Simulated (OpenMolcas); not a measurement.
# Run report: Ac⁺, multiconfigurational calculation

System: Ac⁺.
Method: state-averaged CASSCF, active space 2 electrons in the shells 6d 7s, basis ANO-RCC-VTZP, X2C scalar Hamiltonian, spin-orbit coupling by RASSI with atomic mean-field integrals (OpenMolcas).

**The input**
```
&GATEWAY
Coord
1

Ac 0.0 0.0 0.0
Basis=ANO-RCC-VTZP
Group=XYZ
NoMove
AngMom=0.0 0.0 0.0
AMFI
RX2C
&SEWARD
&RASSCF
FileOrb=start.orb
Symmetry=1
Spin=3
nActEl=2 0 0
Inactive=21 22
Ras2=6 0
CIRoot=15 15 1
SDav=15
CIMx=300
Iter=120 100
PrWF=0.3
OrbListing=Nothing
MaxOrb=0
Atom
>>> COPY $Project.JobIph JOB001
&RASSCF
FileOrb=start.orb
Symmetry=1
Spin=1
nActEl=2 0 0
Inactive=21 22
Ras2=6 0
CIRoot=6 6 1
SDav=21
CIMx=300
Iter=120 100
PrWF=0.3
OrbListing=Nothing
MaxOrb=0
Atom
>>> COPY $Project.JobIph JOB002
&RASSI
NrOfJobIphs=2 12 6
1 2 3 4 5 6 7 8 9 10 11 12
1 2 3 4 5 6
IphNames
JOB001
JOB002
EJob
SpinOrbit
DIPRint=1.0
SOCoupling=1000.0
Subsets=2
MEES
Property=10
'ANGMOM' 1 'ANGMOM' 2 'ANGMOM' 3 'MLTPL  1' 1 'MLTPL  1' 2 'MLTPL  1' 3
'AMFI' 1 'AMFI' 2 'AMFI' 3 'MLTPL  2' 6
SOProperty=3
'ANGMOM' 1 'ANGMOM' 2 'ANGMOM' 3
```

The file start.orb holds starting orbitals from an earlier step. A driver script formed the levels outside the program, from RASSI's spin-orbit matrix and the active-space energies, averaged over the components of each term or state.

Launched with:
```bash
OMP_NUM_THREADS=1 MOLCAS_MEM=2252 MOLCAS_PROJECT=a pymolcas a.inp > a.log  # once for each step of the input, in one work folder
```

**Output (extracts)**
```
--- SEWARD ---
Basis set label: AC.ANO-RCC...9S8P6D4F2G1H.

      Electronic valence basis set:
      ------------------
      Associated Effective Charge  89.000000 au
      Associated Actual Charge     89.000000 au
      Nuclear Model: Point charge

      Shell  nPrim  nBasis  Cartesian Spherical Contaminant
         s      27       9        X
         p      24       8        X
         d      18       6                 X
         f      14       4                 X
         g       6       2                 X
         h       3       1                 X
RX2C
                  Relativistic X2C integrals
                  Atomic mean-field integrals
--- RASSCF ---
Wave function specifications:
      -----------------------------

      Number of closed shell electrons          86
      Number of electrons in active shells       2
      Max number of holes in RAS1 space          0
      Max nr of electrons in RAS3 space          0
      Number of inactive orbitals               43
      Number of active orbitals                  6
      Number of secondary orbitals              71
      Spin quantum number                      1.0
      State symmetry                             1
Orbital specifications:
      -----------------------

      Symmetry species                           1   2
                                                ag  au
      Frozen orbitals                            0   0
      Inactive orbitals                         21  22
      Active orbitals                            6   0
      RAS1 orbitals                              0   0
      RAS2 orbitals                              6   0
      RAS3 orbitals                              0   0
      Secondary orbitals                        30  41
      Deleted orbitals                           0   0
      Number of basis functions                 57  63
      Number of CSFs                            15
      Number of root(s) required                15
      Iter CI   SX   CI       RASSCF       Energy    max ROT     max BLB   max BLB  Level Ln srch  Step   QN
          iter iter root      energy       change     param      element    value   shift minimum  type update
 Nr of preliminary CI iterations:   1
      Total energies have been shifted. Add               -25000.00 au
        1   1    5    0  -713.44073106    0.00E+00  -6.08E-06   22  23 2  1.30E-06   0.27   0.00    SX    NO
        2   1    4    0  -713.44073106   -5.46E-11   2.98E-06   27  28 1 -4.54E-07   0.27   0.00    SX    NO
        3   1    3    0  -713.44073106   -2.91E-11   1.42E-06   27  28 1 -2.13E-07   0.27   0.00    SX    NO
        4   1    3    0  -713.44073106   -2.55E-11   6.59E-07   27  28 1 -9.88E-08   0.27   0.00    SX    NO
      Convergence after  4 iterations
        5   1    3    0  -713.44073106    3.64E-11   6.59E-07   27  28 1 -4.39E-08   0.27   0.00    SX    NO
      Natural orbitals and occupation numbers for root  1
      sym 1:   0.000000   0.000000  -0.000000   1.000000   0.000000   1.000000
      Natural orbitals and occupation numbers for root  2
      sym 1:   0.000000   1.000000  -0.000000  -0.000000   0.000000   1.000000
      Natural orbitals and occupation numbers for root  3
      sym 1:   1.000000   0.000000  -0.000000   0.000000   0.000000   1.000000
::    RASSCF root number  1 Total energy: -25713.47381238
::    RASSCF root number  2 Total energy: -25713.47381238
::    RASSCF root number  3 Total energy: -25713.47381238
::    RASSCF root number  4 Total energy: -25713.47381238
::    RASSCF root number  5 Total energy: -25713.47381238
::    RASSCF root number  6 Total energy: -25713.43240632
::    RASSCF root number  7 Total energy: -25713.43240632
::    RASSCF root number  8 Total energy: -25713.43240632
::    RASSCF root number  9 Total energy: -25713.43240632
::    RASSCF root number 10 Total energy: -25713.43240632
::    RASSCF root number 11 Total energy: -25713.43240632
::    RASSCF root number 12 Total energy: -25713.43240632
::    RASSCF root number 13 Total energy: -25713.40501990
::    RASSCF root number 14 Total energy: -25713.40501990
::    RASSCF root number 15 Total energy: -25713.40501990
--- RASSCF ---
Wave function specifications:
      -----------------------------

      Number of closed shell electrons          86
      Number of electrons in active shells       2
      Max number of holes in RAS1 space          0
      Max nr of electrons in RAS3 space          0
      Number of inactive orbitals               43
      Number of active orbitals                  6
      Number of secondary orbitals              71
      Spin quantum number                      0.0
      State symmetry                             1
Orbital specifications:
      -----------------------

      Symmetry species                           1   2
                                                ag  au
      Frozen orbitals                            0   0
      Inactive orbitals                         21  22
      Active orbitals                            6   0
      RAS1 orbitals                              0   0
      RAS2 orbitals                              6   0
      RAS3 orbitals                              0   0
      Secondary orbitals                        30  41
      Deleted orbitals                           0   0
      Number of basis functions                 57  63
      Number of CSFs                            21
      Number of root(s) required                 6
      Iter CI   SX   CI       RASSCF       Energy    max ROT     max BLB   max BLB  Level Ln srch  Step   QN
          iter iter root      energy       change     param      element    value   shift minimum  type update
 Nr of preliminary CI iterations:   1
      Total energies have been shifted. Add               -25000.00 au
        1   1    9    0  -713.46691017    0.00E+00  -6.05E-03   22  26 2 -1.13E-02*  0.24   0.00    SX    NO
        2   1    8    0  -713.46725447   -3.44E-04*  1.64E-03   18  30 1  3.04E-03*  0.24   0.00    SX    NO
        3   1    7    0  -713.46727035   -1.59E-05* -5.18E-04   21  29 1  6.76E-04*  0.24   0.00    SX    NO
        4   1    7    0  -713.46727163   -1.28E-06* -1.87E-04   18  30 1  2.04E-04*  0.24   0.00    SX    NO
        5   1    7    0  -713.46727176   -1.25E-07*  1.28E-04   15  29 1 -4.25E-05   0.24   1.14    QN   YES
        6   1    6    0  -713.46727178   -2.44E-08*  4.88E-05   18  30 1 -1.82E-05   0.24   1.19    QN   YES
        7   1    4    0  -713.46727178   -1.70E-09   1.04E-05   21  27 1 -3.38E-06   0.24   1.20    QN   YES
      Convergence after  7 iterations
        8   1    4    0  -713.46727178   -8.37E-11   1.04E-05   21  27 1 -5.74E-07   0.24   1.20    QN   YES
      Natural orbitals and occupation numbers for root  1
      sym 1:   0.025545   0.025545   0.025545   0.025545   0.025545   1.872277
      Natural orbitals and occupation numbers for root  2
      sym 1:   0.168454   1.078636   0.078287   0.084574   0.014308   0.575740
      Natural orbitals and occupation numbers for root  3
      sym 1:   0.008283   0.046172   1.039208   0.097035   0.162018   0.647284
::    RASSCF root number  1 Total energy: -25713.49991559
::    RASSCF root number  2 Total energy: -25713.46074302
::    RASSCF root number  3 Total energy: -25713.46074302
::    RASSCF root number  4 Total energy: -25713.46074302
::    RASSCF root number  5 Total energy: -25713.46074302
::    RASSCF root number  6 Total energy: -25713.46074302
--- RASSI ---
SPIN-FREE ENERGIES:
  (Shifted by EMIN (a.u.) =     -25713.4999155935)

 SF State       Relative EMIN(au)   Rel lowest level(eV)    D:o, cm**(-1)      L_eff

    13             0.0000000000        0.0000000000              0.0000         0.0
     2             0.0261032093        0.7103045092           5728.9922         2.0
     3             0.0261032093        0.7103045092           5728.9922         2.0
     4             0.0261032093        0.7103045092           5728.9922         2.0
     5             0.0261032093        0.7103045092           5728.9922         2.0
     1             0.0261032093        0.7103045092           5728.9922         2.0
    14             0.0391725745        1.0659400562           8597.3864         2.0
    15             0.0391725745        1.0659400562           8597.3864         2.0
    16             0.0391725745        1.0659400562           8597.3864         2.0
    17             0.0391725745        1.0659400562           8597.3864         2.0
    18             0.0391725745        1.0659400562           8597.3864         2.0
    12             0.0675092742        1.8370209348          14816.5731         3.0
     6             0.0675092742        1.8370209348          14816.5731         3.0
     7             0.0675092742        1.8370209348          14816.5731         3.0
     8             0.0675092742        1.8370209348          14816.5731         3.0
     9             0.0675092742        1.8370209348          14816.5731         3.0
    10             0.0675092742        1.8370209348          14816.5731         3.0
    11             0.0675092742        1.8370209348          14816.5731         3.0
     Dipole printing threshold changed to   1.00000000E+00
Eigenvalues of complex Hamiltonian:
   -----------------------------------
  (Shifted by EMIN (a.u.) =     -25713.4999155935)

 SO State       Relative EMIN(au)   Rel lowest level(eV)    D:o, cm**(-1)     J-value

     1            -0.0000000000        0.0000000000              0.0000         0.0
     2             0.0182241737        0.4959050284           3999.7438         0.6
     3             0.0182241737        0.4959050284           3999.7438         0.7
     4             0.0182241737        0.4959050284           3999.7438         0.9
     5             0.0217899424        0.5929345383           4782.3396         1.0
     6             0.0217899424        0.5929345383           4782.3396         2.0
     7             0.0217899424        0.5929345383           4782.3396         1.8
     8             0.0217899424        0.5929345383           4782.3396         1.8
     9             0.0217899424        0.5929345383           4782.3396         1.0
    10             0.0313558997        0.8532374965           6881.8245         1.6
    11             0.0313558997        0.8532374965           6881.8245         1.8
    12             0.0313558997        0.8532374965           6881.8245         2.9
    13             0.0313558997        0.8532374965           6881.8245         2.6
    14             0.0313558997        0.8532374965           6881.8245         2.6
    15             0.0313558997        0.8532374965           6881.8245         2.4
    16             0.0313558997        0.8532374965           6881.8245         2.4
    17             0.0397270884        1.0810291464           8719.0881         1.8
    18             0.0397270884        1.0810291464           8719.0881         1.3
    19             0.0397270884        1.0810291464           8719.0881         1.3
    20             0.0397270884        1.0810291464           8719.0881         1.5
    21             0.0397270884        1.0810291464           8719.0881         1.8
    22             0.0581363012        1.5819693475          12759.4433         1.3
    23             0.0581363012        1.5819693476          12759.4433         1.7
    24             0.0581363012        1.5819693475          12759.4433         1.5
    25             0.0581363012        1.5819693475          12759.4433         1.6
    26             0.0581363012        1.5819693475          12759.4433         1.7
    27             0.0648829290        1.7655544412          14240.1569         2.3
    28             0.0648829290        1.7655544412          14240.1569         2.3
    29             0.0648829290        1.7655544412          14240.1569         2.5
    30             0.0648829290        1.7655544412          14240.1569         2.2
    31             0.0648829290        1.7655544412          14240.1569         2.8
    32             0.0648829290        1.7655544412          14240.1569         1.8
    33             0.0648829290        1.7655544412          14240.1569         2.6
    34             0.0753883098        2.0514204157          16545.8215         3.1
    35             0.0753883098        2.0514204157          16545.8215         3.3
    36             0.0753883098        2.0514204157          16545.8215         2.9
    37             0.0753883098        2.0514204157          16545.8215         3.5
    38             0.0753883098        2.0514204157          16545.8215         2.8
    39             0.0753883098        2.0514204157          16545.8215         2.9
    40             0.0753883098        2.0514204157          16545.8215         3.4
    41             0.0753883098        2.0514204157          16545.8215         3.5
Weights of the five most important spin-orbit-free states for each spin-orbit state.

 SO State  Total energy (au)           Spin-free states, spin, and weights
 -------------------------------------------------------------------------------------------------------
    1        -0.000000      13 0.0  1.0000    5 1.0  0.0000    2 1.0  0.0000    1 1.0  0.0000    4 1.0  0.0000
    2         0.018224       3 1.0  0.3076    2 1.0  0.2592    5 1.0  0.2048    4 1.0  0.1633    1 1.0  0.0651
    3         0.018224       3 1.0  0.2645    5 1.0  0.2605    1 1.0  0.2069    4 1.0  0.1736    2 1.0  0.0946
    4         0.018224       1 1.0  0.3280    4 1.0  0.2632    2 1.0  0.2462    5 1.0  0.1347    3 1.0  0.0279
    5         0.021790       5 1.0  0.4942    2 1.0  0.1544    1 1.0  0.1320    4 1.0  0.1027   17 0.0  0.0697
    6         0.021790       2 1.0  0.4169    1 1.0  0.4164    3 1.0  0.0645   18 0.0  0.0507   14 0.0  0.0218
    7         0.021790       4 1.0  0.4970    3 1.0  0.1544    1 1.0  0.0977    5 1.0  0.0932    2 1.0  0.0651
    8         0.021790       5 1.0  0.3122    4 1.0  0.2679    3 1.0  0.1715    2 1.0  0.1017    1 1.0  0.0540
    9         0.021790       3 1.0  0.4929    1 1.0  0.2073    2 1.0  0.1693   16 0.0  0.0627    4 1.0  0.0357
   10         0.031356       5 1.0  0.4586    3 1.0  0.4001    1 1.0  0.0618    4 1.0  0.0584    2 1.0  0.0210
   11         0.031356       5 1.0  0.5059    3 1.0  0.2887    1 1.0  0.1239    4 1.0  0.0480    2 1.0  0.0335
   12         0.031356       4 1.0  0.5089    2 1.0  0.2277    1 1.0  0.1763    5 1.0  0.0624    3 1.0  0.0246
```

**Spin-orbit levels, grouped by J and assigned**

| Configuration | Level | E (cm⁻¹) | LS purity (%) | Landé g |
| --- | --- | --- | --- | --- |
| 7s² | ¹S₀ | 0 | 100 | – |
| 6d 7s | ³D₁ | 4,000 | 100 | 0.499 |
| 6d 7s | ³D₂ | 4,782 | 91 | 1.151 |
| 6d 7s | ³D₃ | 6,882 | 100 | 1.334 |
| 6d 7s | ¹D₂ | 8,719 | 85 | 0.996 |
| 6d² | ³F₂ | 12,760 | 94 | 0.686 |
| 6d² | ³F₃ | 14,240 | 100 | 1.084 |
| 6d² | ³F₄ | 16,550 | 100 | 1.251 |

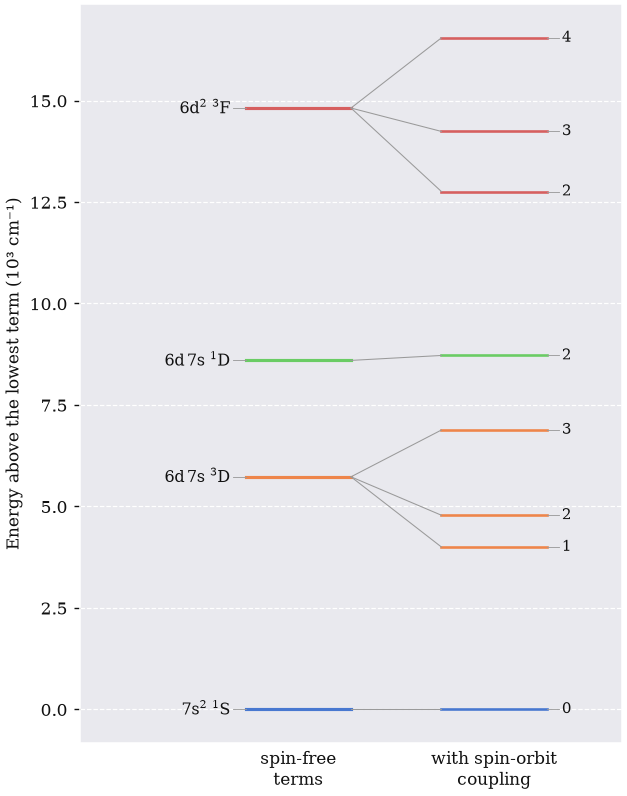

**Figure 1.** Terms of Ac II (Ac⁺) without and with spin-orbit coupling; numbers at the right are J. 7s² ¹S (at 0) gives the one level J = 0; 6d 7s ³D (at 5,730 cm⁻¹) splits over 2,880 cm⁻¹ into J = 1, 2, 3 from the bottom up (normal); 6d 7s ¹D (at 8,600 cm⁻¹) gives the one level J = 2; 6d² ³F (at 14,800 cm⁻¹) splits over 3,790 cm⁻¹ into J = 2, 3, 4 from the bottom up (normal). The ground level lies 0 below the lowest term.

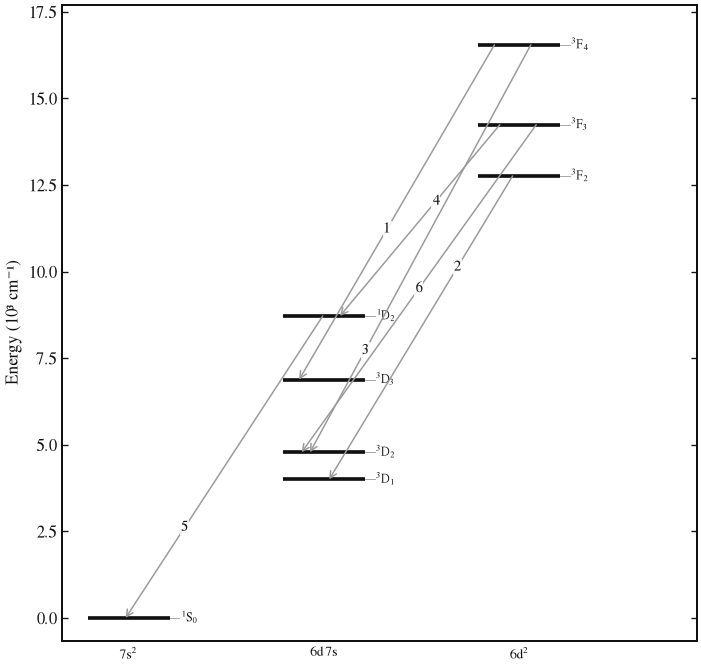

**Figure 2.** Levels of Ac⁺ with 6 numbered transitions. Rates are at computed energies.

```csv
No.,Upper,Lower,Type,λ (vacuum),A (s⁻¹)
1,6d² ³F₄,6d 7s ³D₃,E2,1030 nm,0.72
2,6d² ³F₂,6d 7s ³D₁,E2,1140 nm,0.29
3,6d² ³F₄,6d 7s ³D₂,E2,850 nm,0.35
4,6d² ³F₃,6d 7s ¹D₂,M1,1810 nm,0.25
5,6d 7s ¹D₂,7s² ¹S₀,E2,1150 nm,0.27
6,6d² ³F₃,6d 7s ³D₂,E2,1060 nm,0.36
```

Line 1 has the largest rate; it falls in the infrared region.

**Results in brief**

| quantity | value |
| --- | --- |
| outcome | converged |
| lowest level | 7s² ¹S₀ |
| first excited level | 6d 7s ³D₁, 4,000 cm⁻¹ (measured: 4,740) |
| energy of the lowest spin-free term | −25713.49992 hartree |
| energy of the lowest spin-orbit level | −25713.49992 hartree |
| largest spread among components of a term | 0.0 cm⁻¹ |
| hardware | 1 CPU thread, shared host |
| wall time | 23 s |

**Remarks**

Without dynamic correlation the gaps between configurations can be off by an electronvolt or more. Limits: single d shell misplaces d against s configurations; spin-free states above about 21,000 cm⁻¹ are left out of the spin-orbit step; only configurations of the active space are included.
